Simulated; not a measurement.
# Be2SO3: a trial structure relaxed, part 3 of 4

Aim: relax a trial structure of Be2SO3 and see where it ends.

DFT PBE, scalar-relativistic, plane waves, PAW.

### 5 Final relaxation

The end of the coarse run is made exact in the group found at a tolerance of 0.06 Å and reduced to its primitive cell. The moments had died out, so spin is switched off.

input.yaml reads:

```yaml
crystal:
  lattice:
    - [5.0267812372, 0.0, 0.0]
    - [-2.5133906186, 4.3533202507, 0.0]
    - [0.0, 0.0, 2.2802014984]
  atoms:
    - { symbol: Be, position: [0.3333333333, 0.6666666667, 0.5] }
    - { symbol: Be, position: [0.6666666667, 0.3333333333, 0.5] }
    - { symbol: S, position: [0.0, 0.0, 0.5] }
    - { symbol: O, position: [0.0, 0.5, 0.0] }
    - { symbol: O, position: [0.5, 0.0, 0.0] }
    - { symbol: O, position: [0.5, 0.5, 0.0] }
basis:
  ecutwfc: 420
kpoints:
  mp_grid: { grid: [12, 12, 16] }
hamiltonian:
  xc: pbe
scf:
  occupations: { method: gaussian, width: 0.1 }
output:
  forces: true
  stress: true
  eigenvalues: true
relax:
  adjacent_minimum: "off"
  f_tol: 0.01
  max_steps: 80
  cell: { stress_tol: 0.05 }
```

On the command line:

```sh
$ dft run input.yaml --threads 1 --pin off --max-ram 2560MiB --backend cpu --events-out ev --progress --plain --runs-dir out
```

Output:

```text
Warning: RAYON_NUM_THREADS=1 ignored (pool sized by the plan → 1); use --threads N
[... 10 set-up lines as earlier in the session ...]
Crystal: 6 atoms, lattice volume = 49.898 Å³
Basis set: ecut = 420 eV, 997 PW (Γ), exchange–correlation on 72×72×32 points (8 copies of the dense FFT grid, shifted against one another)
Bands: 20, of which v1, the nominal top of the filled ones, is band 14 counted from 1 (13 counted from 0)
[... 1 set-up line as earlier in the session ...]
Space group: P6/mmm (ITA 191), of the structure as read, at distance tolerance 3.7e-5 Å
k-points: 171 of 2304
[... 7 set-up lines as earlier in the session ...]
Initial density: superposition of atomic densities (neutral atoms: chi_scale 0, normalization atom), corrected by the library's trained network
[... 2 set-up lines as earlier in the session ...]
SCF iter   1: F=—  HF=-2786.639515 eV  |F-HF|=—  |Δ(HF+E_count)|=         —  Δρ=1.71e-2  dr2=1.04e-1  ethr=1.77e-3  ⟨swp⟩=5.6  Hψ=17757  notcnv=0  defer=21
preconditioner: auto → none  [metal: Δε(μ)=0.010 eV  Ē_g=13.864 eV  σ=0.100 eV  W_gap=0.06  n_scr=6 (ndim 8)  ℏωp=27.8 eV  f_vac=0.000  D(μ)=3.81/eV (n_scr^D=32)  sad-step TF]
SCF iter   2: F=—  HF=-2786.629450 eV  |F-HF|=—  |Δ(HF+E_count)|=   1.01e-2  Δρ=9.60e-3  dr2=6.35e-2  ethr=3.73e-4  ⟨swp⟩=1.0  Hψ=4788  notcnv=0  defer=38
SCF iter   3: F=—  HF=-2786.621473 eV  |F-HF|=—  |Δ(HF+E_count)|=   7.98e-3  Δρ=2.05e-3  dr2=4.57e-3  ethr=2.27e-4  ⟨swp⟩=1.0  Hψ=3304  notcnv=0  defer=38
SCF iter   4: F=—  HF=-2786.620959 eV  |F-HF|=—  |Δ(HF+E_count)|=   5.14e-4  Δρ=1.05e-3  dr2=4.77e-4  ethr=1.63e-5  ⟨swp⟩=2.6  Hψ=4979  notcnv=0  defer=38
SCF iter   5: F=—  HF=-2786.620878 eV  |F-HF|=—  |Δ(HF+E_count)|=   8.18e-5  Δρ=1.03e-4  dr2=4.89e-6  ethr=1.70e-6  ⟨swp⟩=2.3  Hψ=5288  notcnv=0  defer=38
SCF iter   6: F=—  HF=-2786.620738 eV  |F-HF|=—  |Δ(HF+E_count)|=   1.39e-4  Δρ=2.48e-5  dr2=1.15e-7  ethr=1.75e-8  ⟨swp⟩=2.1  Hψ=5311  notcnv=0  defer=40
SCF iter   7: F=-2786.620739 eV  HF=-2786.620739 eV  |F-HF|=4.83e-10  |Δ(HF+E_count)|=   1.45e-7  Δρ=2.40e-6  dr2=1.60e-9  ethr=3.57e-10  ⟨swp⟩=7.0  Hψ=15435  notcnv=0
SCF 1 converged in 7 iterations: F = -2786.620739 eV  dr2 = 1.60e-9
relax step   1: F+E_penalty+E_count = -2786.62073859 eV  Δ(F+E_penalty+E_count) = +0.000e0 eV  max|allowed force component| = 5.011e-17 eV/Å  Δτ_max = 0.0000 Å  P = +1.437 GPa  Ω = 49.898 Å³  (7 SCF iters, dr2 threshold 1.00e-7 eV, accepted)
Crystal: 6 atoms, lattice volume = 49.890 Å³
Basis set: ecut = 420 eV, 961 PW (Γ), exchange–correlation on 72×72×32 points (8 copies of the dense FFT grid, shifted against one another)
Initial density: handed on by an earlier stage of this run
Initial wavefunctions: those handed on with the density
iter 1 solved again at ethr=3.78e-5 eV; its pass at ethr=3.10e-3 eV (dr2=1.06e-2 eV) is discarded
SCF iter   1: F=—  HF=-2786.637198 eV  |F-HF|=—  |Δ(HF+E_count)|=         —  Δρ=4.32e-3  dr2=1.08e-2  ethr=3.78e-5  ⟨swp⟩=1.2  Hψ=18786  notcnv=0
preconditioner: auto → none  [metal: Δε(μ)=0.008 eV  Ē_g=13.873 eV  σ=0.100 eV  W_gap=0.04  n_scr=6 (ndim 8)  ℏωp=27.8 eV  f_vac=0.000  D(μ)=3.24/eV (n_scr^D=32)]
SCF iter   2: F=—  HF=-2786.635886 eV  |F-HF|=—  |Δ(HF+E_count)|=   1.31e-3  Δρ=1.73e-3  dr2=2.19e-3  ethr=3.78e-5  ⟨swp⟩=1.0  Hψ=3420  notcnv=0
SCF iter   3: F=—  HF=-2786.635572 eV  |F-HF|=—  |Δ(HF+E_count)|=   3.13e-4  Δρ=2.96e-4  dr2=8.44e-5  ethr=7.82e-6  ⟨swp⟩=1.0  Hψ=3420  notcnv=0
SCF iter   4: F=—  HF=-2786.635430 eV  |F-HF|=—  |Δ(HF+E_count)|=   1.42e-4  Δρ=7.43e-5  dr2=1.67e-6  ethr=3.01e-7  ⟨swp⟩=1.3  Hψ=3815  notcnv=0
iter 5 did not close the SCF: its close was put off for the readings that it lacked (scf_convergence_deferred on its scf_iter line)
SCF iter   5: F=-2786.635430 eV  HF=-2786.635430 eV  |F-HF|=5.73e-8  |Δ(HF+E_count)|=   5.91e-8  Δρ=1.59e-5  dr2=3.46e-8  ethr=5.95e-9  ⟨swp⟩=2.0  Hψ=5293  notcnv=0
SCF iter   6: F=-2786.635430 eV  HF=-2786.635430 eV  |F-HF|=2.99e-9  |Δ(HF+E_count)|=   6.42e-8  Δρ=2.69e-6  dr2=1.29e-9  ethr=1.24e-10  ⟨swp⟩=1.4  Hψ=9658  notcnv=0
SCF 2 converged in 6 iterations: F = -2786.635430 eV  dr2 = 1.29e-9
relax step   2: F+E_penalty+E_count = -2786.63542978 eV  Δ(F+E_penalty+E_count) = -1.469e-2 eV  max|allowed force component| = 6.399e-17 eV/Å  Δτ_max = 0.0000 Å  P = +0.888 GPa  Ω = 49.890 Å³  energy of the carried Pulay correction = +2.922e-4 eV  (6 SCF iters, dr2 threshold 6.00e-7 eV, accepted)
Crystal: 6 atoms, lattice volume = 49.984 Å³
iter 1 solved again at ethr=1.07e-5 eV; its pass at ethr=3.10e-3 eV (dr2=3.01e-3 eV) is discarded
SCF iter   1: F=—  HF=-2786.639193 eV  |F-HF|=—  |Δ(HF+E_count)|=         —  Δρ=2.79e-3  dr2=3.06e-3  ethr=1.07e-5  ⟨swp⟩=1.2  Hψ=18675  notcnv=0
preconditioner: auto → none  [metal: Δε(μ)=0.010 eV  Ē_g=13.814 eV  σ=0.100 eV  W_gap=0.06  n_scr=6 (ndim 8)  ℏωp=27.8 eV  f_vac=0.000  D(μ)=3.56/eV (n_scr^D=32)]
SCF iter   2: F=—  HF=-2786.638742 eV  |F-HF|=—  |Δ(HF+E_count)|=   4.51e-4  Δρ=1.04e-3  dr2=6.04e-4  ethr=1.07e-5  ⟨swp⟩=1.0  Hψ=3420  notcnv=0
SCF iter   3: F=—  HF=-2786.638658 eV  |F-HF|=—  |Δ(HF+E_count)|=   8.40e-5  Δρ=1.83e-4  dr2=3.46e-5  ethr=2.16e-6  ⟨swp⟩=1.0  Hψ=3420  notcnv=0
SCF iter   4: F=—  HF=-2786.638537 eV  |F-HF|=—  |Δ(HF+E_count)|=   1.21e-4  Δρ=6.77e-5  dr2=1.74e-6  ethr=1.24e-7  ⟨swp⟩=2.0  Hψ=5150  notcnv=0
iter 5 did not close the SCF: its close was put off for the readings that it lacked (scf_convergence_deferred on its scf_iter line)
SCF iter   5: F=-2786.638537 eV  HF=-2786.638537 eV  |F-HF|=2.52e-8  |Δ(HF+E_count)|=   1.54e-7  Δρ=1.16e-5  dr2=1.68e-8  ethr=6.23e-9  ⟨swp⟩=2.5  Hψ=5603  notcnv=0
SCF iter   6: F=-2786.638537 eV  HF=-2786.638537 eV  |F-HF|=4.70e-10  |Δ(HF+E_count)|=   2.76e-8  Δρ=1.63e-6  dr2=8.75e-10  ethr=6.01e-11  ⟨swp⟩=1.4  Hψ=9803  notcnv=0
the search or the solves at the SCF's close seem to have found levels that the self-consistency loop had missed (the run counts 5). By its estimate they hold under 1e-12 electrons; where the run keeps them, the occupations were computed again with them
SCF 3 converged in 6 iterations: F = -2786.638537 eV  dr2 = 8.75e-10
relax step   3: F+E_penalty+E_count = -2786.63853693 eV  Δ(F+E_penalty+E_count) = -3.107e-3 eV  max|allowed force component| = 8.095e-17 eV/Å  Δτ_max = 0.0000 Å  P = +0.186 GPa  Ω = 49.984 Å³  energy of the carried Pulay correction = +6.132e-5 eV  (6 SCF iters, dr2 threshold 6.00e-7 eV, accepted)
Crystal: 6 atoms, lattice volume = 50.036 Å³
iter 1 solved again at ethr=6.10e-7 eV; its pass at ethr=3.10e-3 eV (dr2=1.71e-4 eV) is discarded
SCF iter   1: F=—  HF=-2786.638470 eV  |F-HF|=—  |Δ(HF+E_count)|=         —  Δρ=4.39e-4  dr2=1.69e-4  ethr=6.10e-7  ⟨swp⟩=1.0  Hψ=15282  notcnv=0
preconditioner: auto → none  [metal: Δε(μ)=0.011 eV  Ē_g=13.802 eV  σ=0.100 eV  W_gap=0.06  n_scr=6 (ndim 8)  ℏωp=27.8 eV  f_vac=0.000  D(μ)=3.51/eV (n_scr^D=32)]
SCF iter   2: F=—  HF=-2786.638456 eV  |F-HF|=—  |Δ(HF+E_count)|=   1.42e-5  Δρ=1.61e-4  dr2=3.00e-5  ethr=6.03e-7  ⟨swp⟩=1.0  Hψ=3420  notcnv=0
SCF iter   3: F=—  HF=-2786.638336 eV  |F-HF|=—  |Δ(HF+E_count)|=   1.20e-4  Δρ=5.05e-5  dr2=2.01e-6  ethr=1.07e-7  ⟨swp⟩=1.0  Hψ=3420  notcnv=0
iter 4 did not close the SCF: its close was put off for the readings that it lacked (scf_convergence_deferred on its scf_iter line)
SCF iter   4: F=-2786.638336 eV  HF=-2786.638336 eV  |F-HF|=7.98e-9  |Δ(HF+E_count)|=   2.14e-7  Δρ=8.25e-6  dr2=2.07e-8  ethr=7.16e-9  ⟨swp⟩=1.1  Hψ=3599  notcnv=0
iter 5 did not close the SCF: its close was put off for the readings that it lacked (scf_convergence_deferred on its scf_iter line)
SCF iter   5: F=-2786.638336 eV  HF=-2786.638336 eV  |F-HF|=1.28e-9  |Δ(HF+E_count)|=   1.26e-9  Δρ=1.88e-6  dr2=5.55e-10  ethr=7.40e-11  ⟨swp⟩=2.0  Hψ=5400  notcnv=0
SCF iter   6: F=-2786.638336 eV  HF=-2786.638336 eV  |F-HF|=5.32e-11  |Δ(HF+E_count)|=   1.41e-9  Δρ=3.99e-7  dr2=8.84e-11  ethr=1.98e-12  ⟨swp⟩=1.0  Hψ=9447  notcnv=0
SCF 4 converged in 6 iterations: F = -2786.638336 eV  dr2 = 8.84e-11
relax step   4: F+E_penalty+E_count = -2786.63833572 eV  Δ(F+E_penalty+E_count) = +2.012e-4 eV  max|allowed force component| = 7.401e-17 eV/Å  Δτ_max = 0.0000 Å  P = +0.023 GPa  Ω = 50.036 Å³  energy of the carried Pulay correction = -1.770e-4 eV  (6 SCF iters, dr2 threshold 1.09e-7 eV, accepted)
Initial wavefunctions: pseudopotential atomic-orbital guess (no wavefunctions were taken with the density)
iter 1 solved again at ethr=2.41e-7 eV; its pass at ethr=3.10e-3 eV (dr2=6.74e-5 eV) is discarded
SCF iter   1: F=—  HF=-2786.639314 eV  |F-HF|=—  |Δ(HF+E_count)|=         —  Δρ=1.63e-4  dr2=1.36e-6  ethr=2.41e-7  ⟨swp⟩=2.8  Hψ=25797  notcnv=0
preconditioner: auto → none  [metal: Δε(μ)=0.012 eV  Ē_g=13.804 eV  σ=0.100 eV  W_gap=0.07  n_scr=6 (ndim 8)  ℏωp=27.8 eV  f_vac=0.000  D(μ)=3.51/eV (n_scr^D=32)]
SCF iter   2: F=—  HF=-2786.639209 eV  |F-HF|=—  |Δ(HF+E_count)|=   1.06e-4  Δρ=7.76e-5  dr2=2.63e-7  ethr=4.85e-9  ⟨swp⟩=2.7  Hψ=6179  notcnv=0
SCF iter   3: F=—  HF=-2786.639213 eV  |F-HF|=—  |Δ(HF+E_count)|=   4.17e-6  Δρ=1.20e-5  dr2=2.96e-8  ethr=9.41e-10  ⟨swp⟩=2.1  Hψ=5443  notcnv=0
SCF iter   4: F=—  HF=-2786.639213 eV  |F-HF|=—  |Δ(HF+E_count)|=   4.60e-8  Δρ=2.96e-6  dr2=2.02e-9  ethr=1.06e-10  ⟨swp⟩=2.6  Hψ=5944  notcnv=0
iter 5 did not close the SCF: its close was put off for the readings that it lacked (scf_convergence_deferred on its scf_iter line)
SCF iter   5: F=-2786.639213 eV  HF=-2786.639213 eV  |F-HF|=2.14e-11  |Δ(HF+E_count)|=   2.54e-9  Δρ=3.53e-7  dr2=4.56e-11  ethr=7.22e-12  ⟨swp⟩=2.5  Hψ=5203  notcnv=0
SCF iter   6: F=-2786.639213 eV  HF=-2786.639213 eV  |F-HF|=7.73e-12  |Δ(HF+E_count)|=  3.18e-12  Δρ=1.13e-7  dr2=9.98e-12  ethr=1.00e-12  ⟨swp⟩=3.0  Hψ=11397  notcnv=0
SCF 5 converged in 6 iterations: F = -2786.639213 eV  dr2 = 9.98e-12
relax step   5: F+E_penalty+E_count = -2786.63921279 eV  Δ(F+E_penalty+E_count) = -8.771e-4 eV  max|allowed force component| = 6.399e-17 eV/Å  Δτ_max = 0.0000 Å  P = +0.054 GPa  Ω = 50.036 Å³  stress off target by 2.44e-1 GPa  SCF on the basis re-selected at this cell (its energy is not comparable with the rows above)  (6 SCF iters)
basis re-selected at this cell: Δ(F+E_penalty+E_count) = -8.771e-4 eV, ΔP = +0.031 GPa vs the last step (what re-selecting the basis moved, of the pressure what is left beyond the Pulay correction that the steps carried, after the strain that the cell walked since its last selection, with what the two solves' SCF thresholds leave and, on support functions, any second-order correction that the steps lacked; it is no measure of the basis error at this ecutwfc). This SCF's stress stands 2.44e-1 GPa from its target on what of the cell is left free (relax.cell.stress_tol is 5.00e-2 GPa) and its largest allowed force component is 6.40e-17 eV/Å (relax.f_tol is 1.00e-2 eV/Å): not within both, so this SCF does not close the relaxation
Crystal: 6 atoms, lattice volume = 50.040 Å³
iter 1 solved again at ethr=1.46e-7 eV; its pass at ethr=3.10e-3 eV (dr2=4.09e-5 eV) is discarded
SCF iter   1: F=—  HF=-2786.639362 eV  |F-HF|=—  |Δ(HF+E_count)|=         —  Δρ=3.05e-4  dr2=4.01e-5  ethr=1.46e-7  ⟨swp⟩=2.2  Hψ=17122  notcnv=0
preconditioner: auto → none  [metal: Δε(μ)=0.005 eV  Ē_g=13.803 eV  σ=0.100 eV  W_gap=0.03  n_scr=6 (ndim 8)  ℏωp=27.8 eV  f_vac=0.000  D(μ)=3.55/eV (n_scr^D=32)]
SCF iter   2: F=—  HF=-2786.639239 eV  |F-HF|=—  |Δ(HF+E_count)|=   1.23e-4  Δρ=1.06e-4  dr2=6.92e-6  ethr=1.43e-7  ⟨swp⟩=1.0  Hψ=3420  notcnv=0
SCF iter   3: F=—  HF=-2786.639238 eV  |F-HF|=—  |Δ(HF+E_count)|=   1.01e-6  Δρ=2.17e-5  dr2=4.72e-7  ethr=2.47e-8  ⟨swp⟩=1.0  Hψ=3420  notcnv=0
iter 4 did not close the SCF: its close was put off for the readings that it lacked (scf_convergence_deferred on its scf_iter line)
SCF iter   4: F=-2786.639238 eV  HF=-2786.639238 eV  |F-HF|=4.12e-9  |Δ(HF+E_count)|=   5.64e-8  Δρ=5.10e-6  dr2=7.12e-9  ethr=1.69e-9  ⟨swp⟩=1.0  Hψ=3423  notcnv=0
iter 5 did not close the SCF: its close was put off for the readings that it lacked (scf_convergence_deferred on its scf_iter line)
SCF iter   5: F=-2786.639238 eV  HF=-2786.639238 eV  |F-HF|=1.04e-10  |Δ(HF+E_count)|=  8.58e-10  Δρ=1.32e-6  dr2=2.70e-10  ethr=2.54e-11  ⟨swp⟩=2.0  Hψ=5570  notcnv=0
SCF iter   6: F=-2786.639238 eV  HF=-2786.639238 eV  |F-HF|=2.50e-11  |Δ(HF+E_count)|=  1.63e-10  Δρ=2.96e-7  dr2=1.35e-11  ethr=1.00e-12  ⟨swp⟩=1.0  Hψ=9669  notcnv=0
SCF 6 converged in 6 iterations: F = -2786.639238 eV  dr2 = 1.35e-11
relax step   6: F+E_penalty+E_count = -2786.63923831 eV  Δ(F+E_penalty+E_count) = -2.552e-5 eV  max|allowed force component| = 3.701e-17 eV/Å  Δτ_max = 0.0000 Å  P = +0.006 GPa  Ω = 50.040 Å³  energy of the carried Pulay correction = -6.227e-6 eV  (6 SCF iters, dr2 threshold 1.49e-7 eV, accepted)
iter 1 solved again at ethr=2.16e-7 eV; its pass at ethr=3.10e-3 eV (dr2=6.03e-5 eV) is discarded
SCF iter   1: F=—  HF=-2786.639354 eV  |F-HF|=—  |Δ(HF+E_count)|=         —  Δρ=9.48e-6  dr2=2.47e-8  ethr=2.16e-7  ⟨swp⟩=2.9  Hψ=25903  notcnv=0
eigensolver tolerance schedule: the retry pair's looser diagonalisation over-reported the residual by 2441.49 of it (diagonalisation noise at 0.20 of the residual, at the tolerance the schedule requests for it); recorded, not acted on — ethr = c·dr2/N_el stays at c = 1.0e-1
preconditioner: auto → none  [metal: Δε(μ)=0.002 eV  Ē_g=13.803 eV  σ=0.100 eV  W_gap=0.01  n_scr=6 (ndim 8)  ℏωp=27.8 eV  f_vac=0.000  D(μ)=3.55/eV (n_scr^D=32)]
SCF iter   2: F=—  HF=-2786.639236 eV  |F-HF|=—  |Δ(HF+E_count)|=   1.18e-4  Δρ=6.31e-6  dr2=1.05e-8  ethr=8.82e-11  ⟨swp⟩=2.5  Hψ=6195  notcnv=0
SCF iter   3: F=—  HF=-2786.639236 eV  |F-HF|=—  |Δ(HF+E_count)|=  2.74e-10  Δρ=3.86e-6  dr2=3.41e-9  ethr=3.76e-11  ⟨swp⟩=1.0  Hψ=3420  notcnv=0
iter 4 did not close the SCF: its close was put off for the readings that it lacked (scf_convergence_deferred on its scf_iter line)
SCF iter   4: F=-2786.639236 eV  HF=-2786.639236 eV  |F-HF|=2.86e-11  |Δ(HF+E_count)|=  6.29e-10  Δρ=3.92e-7  dr2=1.87e-11  ethr=1.22e-11  ⟨swp⟩=1.0  Hψ=3429  notcnv=0
iter 5 did not close the SCF: its close was put off for the readings that it lacked (scf_convergence_deferred on its scf_iter line)
SCF iter   5: F=-2786.639236 eV  HF=-2786.639236 eV  |F-HF|=0.00e0  |Δ(HF+E_count)|=  3.23e-11  Δρ=1.76e-7  dr2=5.95e-12  ethr=1.00e-12  ⟨swp⟩=1.0  Hψ=3420  notcnv=0
iter 6 did not close the SCF: its close was put off for the readings that it lacked (scf_convergence_deferred on its scf_iter line)
SCF iter   6: F=-2786.639236 eV  HF=-2786.639236 eV  |F-HF|=1.36e-12  |Δ(HF+E_count)|=  4.09e-12  Δρ=3.96e-8  dr2=2.79e-13  ethr=1.00e-12  ⟨swp⟩=1.0  Hψ=3420  notcnv=0
iter 7 did not close the SCF: its close was put off for the readings that it lacked (scf_convergence_deferred on its scf_iter line)
SCF iter   7: F=-2786.639236 eV  HF=-2786.639236 eV  |F-HF|=0.00e0  |Δ(HF+E_count)|=  4.55e-13  Δρ=1.43e-8  dr2=6.35e-14  ethr=1.00e-12  ⟨swp⟩=1.0  Hψ=3420  notcnv=0
SCF iter   8: F=-2786.639236 eV  HF=-2786.639236 eV  |F-HF|=4.55e-13  |Δ(HF+E_count)|=  4.55e-13  Δρ=7.85e-9  dr2=2.22e-14  ethr=1.00e-12  ⟨swp⟩=1.0  Hψ=7524  notcnv=0
SCF 7 converged in 8 iterations: F = -2786.639236 eV  dr2 = 2.22e-14
relax step   7: F+E_penalty+E_count = -2786.63923614 eV  Δ(F+E_penalty+E_count) = +2.166e-6 eV  max|allowed force component| = 3.161e-17 eV/Å  Δτ_max = 0.0000 Å  P = +0.006 GPa  Ω = 50.040 Å³  stress off target by 2.52e-2 GPa  SCF on the basis re-selected at this cell (its energy is not comparable with the rows above)  (8 SCF iters)
basis re-selected at this cell: Δ(F+E_penalty+E_count) = +2.166e-6 eV, ΔP = -0.000 GPa vs the last step (what re-selecting the basis moved, of the pressure what is left beyond the Pulay correction that the steps carried, after the strain that the cell walked since its last selection, with what the two solves' SCF thresholds leave and, on support functions, any second-order correction that the steps lacked; it is no measure of the basis error at this ecutwfc). This SCF's stress stands 2.52e-2 GPa from its target on what of the cell is left free (relax.cell.stress_tol is 5.00e-2 GPa) and its largest allowed force component is 3.16e-17 eV/Å (relax.f_tol is 1.00e-2 eV/Å): within both
SCF converged after 8 iterations
Free energy (F): -2786.639236 eV
Harris-Foulkes:  -2786.639236 eV  (|F-HF|=4.55e-13)
Internal energy: -2786.621512 eV  (E = F + TS)
E sigma→0 (E₀):  -2786.630374 eV
Entropy (-TS):   -0.017724 eV (-2.954 meV/atom)
Fermi energy:    7.920119 eV
--- Per-component energies (eV) ---
  E_band       = 24.148369
  E_kinetic    = 668.214839
  E_local      = -999.714308  (includes V_loc(G=0)·N_el)
  E_nonlocal   = 182.108882
  E_hartree    = 347.537533
  E_xc         = -355.361334
  E_vxc        = -408.379476  (∫ρ·V_xc dr)
  E_paw        = -1191.840516  (= ΣΔE_a)
  E_vpaw       = -113.163775  (= ΣTr[D̂ρ^β])
  E_aug_tail   = 0.007143  (compensation charges beyond the density's cutoff)
  E_ewald      = -1437.573752
  E_smearing   = -0.017724  (= −TS)
  E_closure    = 0.000000  (closes the sum)
  Σ components = -2786.639236   (vs F -2786.639236, Δ=0.00e0)
--- Forces (eV/Å), atoms counted from 1 ---
  atom   1  Be     0.00000000    -0.00000000     0.00000000
  atom   2  Be     0.00000000     0.00000000     0.00000000
  atom   3  S      0.00000000    -0.00000000     0.00000000
  atom   4  O      0.00000000     0.00000000     0.00000000
  atom   5  O     -0.00000000     0.00000000     0.00000000
  atom   6  O      0.00000000     0.00000000     0.00000000
  max |Σ_I F_I| component: 1.39e-17 eV/Å
--- Stress (GPa, compression-positive) ---
       -0.003484      -0.000000       0.000000
       -0.000000      -0.003484       0.000000
        0.000000       0.000000       0.025189
  P = ⅓ Tr σ = 0.0061 GPa (0.061 kbar)
--- Band table (eV; the first three rows and the last of 171) ---
  k-point 0: bands = ["-11.9155", "-9.9004", "-9.9004", "-6.4022", "0.1671", "0.9015", "0.9015", "5.8448", "5.8448", "7.0926", "7.2480", "8.3787", "8.3787", "8.7892", "8.7892", "14.2721", "15.3334", "15.4674", "15.4674", "18.9891"]
  k-point 1: bands = ["-11.8572", "-9.8453", "-9.8453", "-6.3166", "0.1976", "0.9865", "0.9865", "5.8958", "5.8958", "6.9223", "7.1227", "8.0784", "8.0784", "8.7978", "8.7978", "13.2410", "15.6438", "15.6438", "15.6991", "19.4398"]
  k-point 2: bands = ["-11.6863", "-9.6841", "-9.6841", "-6.0618", "0.2881", "1.2407", "1.2407", "6.0460", "6.0460", "6.0654", "7.2130", "7.2904", "7.2904", "8.8149", "8.8149", "11.3969", "16.1079", "16.1079", "16.1145", "20.1064"]
  k-point 170: bands = ["-9.1184", "-9.1184", "-8.1060", "-2.4311", "0.8015", "1.2791", "1.2791", "2.5756", "3.5813", "3.5813", "6.7088", "6.7822", "6.7822", "6.8553", "8.2370", "8.2370", "15.7516", "15.7516", "16.3545", "16.3545"]
--- Relaxed structure (5 steps of the walk, 5 accepted, 2 SCFs on fresh bases) ---
  F+E_penalty+E_count = -2786.63923614 eV   max|allowed force component| = 3.161e-17 eV/Å   (the final SCF, on the basis selected at the relaxed cell)
  cell:  # Å, volume = 50.0402 Å³
    - [4.989906886400082, 0.0, 0.0]
    - [-2.494953443200041, 4.321386126141382, 0.0]
    - [0.0, 0.0, 2.320618266035626]
  atoms:
    - { symbol: Be, position: [0.3333333333333332, 0.6666666666666666, 0.49999999999999994] }
    - { symbol: Be, position: [0.6666666666666667, 0.33333333333333326, 0.49999999999999994] }
    - { symbol: S, position: [-1.2804191676010275e-34, 1.8212716568587496e-35, 0.49999999999999994] }
    - { symbol: O, position: [-2.7755575615628914e-17, 0.49999999999999994, 0.0] }
    - { symbol: O, position: [0.5, -3.2940342934540716e-35, 0.0] }
    - { symbol: O, position: [0.5, 0.49999999999999994, 0.0] }
```

Wall time 2.3 min (1 thread of Intel Xeon at 2.50GHz (Skylake/Cascade Lake), shared host); peak memory 0.46 GiB.

Step by step:

```
step  E - E(step 1) (eV/cell)  largest force component (eV/Å)  pressure (GPa)  volume (Å³)
   1                   0.0000                          0.0000            1.44        49.90
   2                  -0.0147                          0.0000            0.89        49.89
   3                  -0.0178                          0.0000            0.19        49.98
   4                  -0.0176                          0.0000            0.02        50.04
   5                  -0.0185                          0.0000            0.05        50.04
   6                  -0.0185                          0.0000            0.01        50.04
   7                  -0.0185                          0.0000            0.01        50.04
```

Step 1 is the start. Steps 5, 7 each repeat the geometry before them on a plane-wave basis chosen anew, so the energy can jump there without any move.

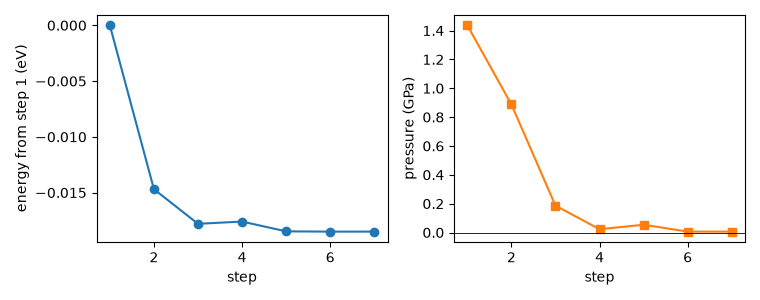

Energy and pressure along the relaxation.

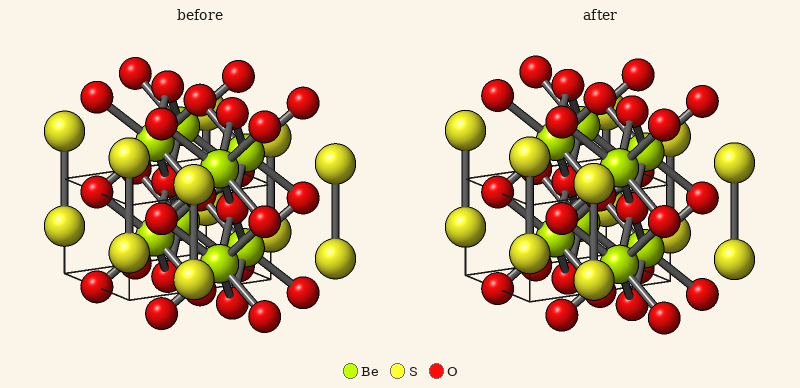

Before and after, at one scale. The change is too small to see at this scale.

|  | before | after | change |
| --- | --- | --- | --- |
| a (Å) | 5.027 | 4.990 | -0.7 % |
| b (Å) | 5.027 | 4.990 | -0.7 % |
| c (Å) | 2.280 | 2.321 | +1.8 % |
| volume (Å³/atom) | 8.32 | 8.34 | +0.3 % |
| shortest distance (Å) | 1.845 | 1.850 | +0.2 % |
| space group (0.01 Å) | P6/mmm | P6/mmm | same |

The run keeps the 24 symmetry operations of the start, so it could not have lowered the symmetry.

[end of part 3 of 4]
